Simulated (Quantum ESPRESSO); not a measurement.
# Mg₂Si and Mg₂Ge: how the bands change down the column

Mg₂Si and Mg₂Ge in one structure type (Fm3̄m), both from a PBE calculation by Quantum ESPRESSO. They differ in one element alone, Si and Ge, which stand in one column of the periodic table. Each panel has its zero at its own valence-band top.

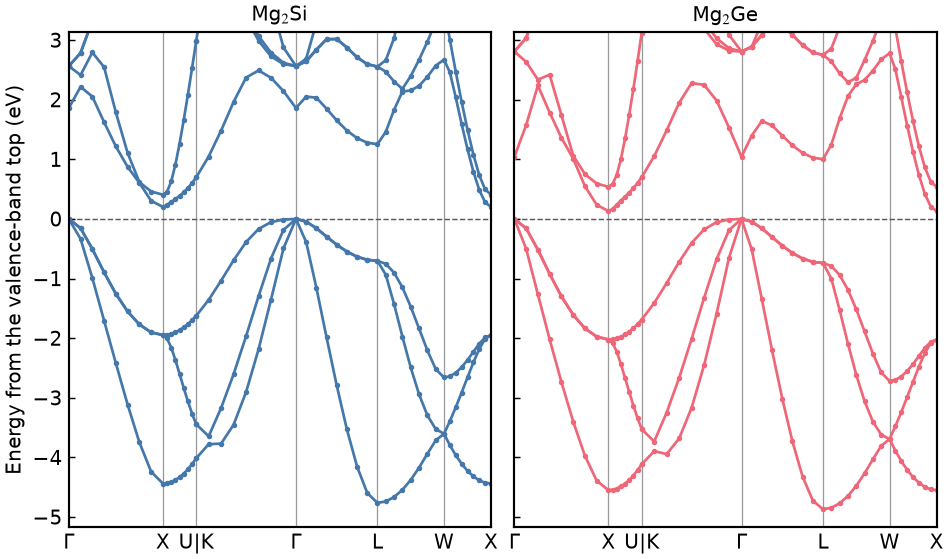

| compound | a (Å) | gap on the path (eV) | kind | valence top | conduction bottom |
| --- | --- | --- | --- | --- | --- |
| Mg₂Si | 6.35 | 0.20 | indirect | Γ | X |
| Mg₂Ge | 6.38 | 0.13 | indirect | Γ | X |

From Mg₂Si to Mg₂Ge the gap falls, from 0.20 to 0.13 eV. Both gaps are indirect on this path. Spin–orbit coupling is left out, which matters most for the heaviest of them.

Measured cost of this study's runs, whether or not they are used above (Quantum ESPRESSO's pw.x, PBE, 3 atoms, cutoff 76 Ry), on shared hosts:

| run | formula | k-mesh | hardware | wall time |
| --- | --- | --- | --- | --- |
| SCF | Mg2Si | 6×6×6 | 8 MPI ranks of Arm Neoverse V2 | 3.4 s |
| bands at fixed density | Mg2Si | – | 8 MPI ranks of Arm Neoverse V2 | 3 s |
| SCF | Mg2Ge | 6×6×6 | 4 MPI ranks of Arm Neoverse V1 | 8.4 s |
| bands at fixed density | Mg2Ge | – | 4 MPI ranks of Arm Neoverse V1 | 6.3 s |

Each time is that of one step. Some steps read the files of earlier runs, which need not all be listed here.

[This study's Quantum ESPRESSO runs used version 7.5.]
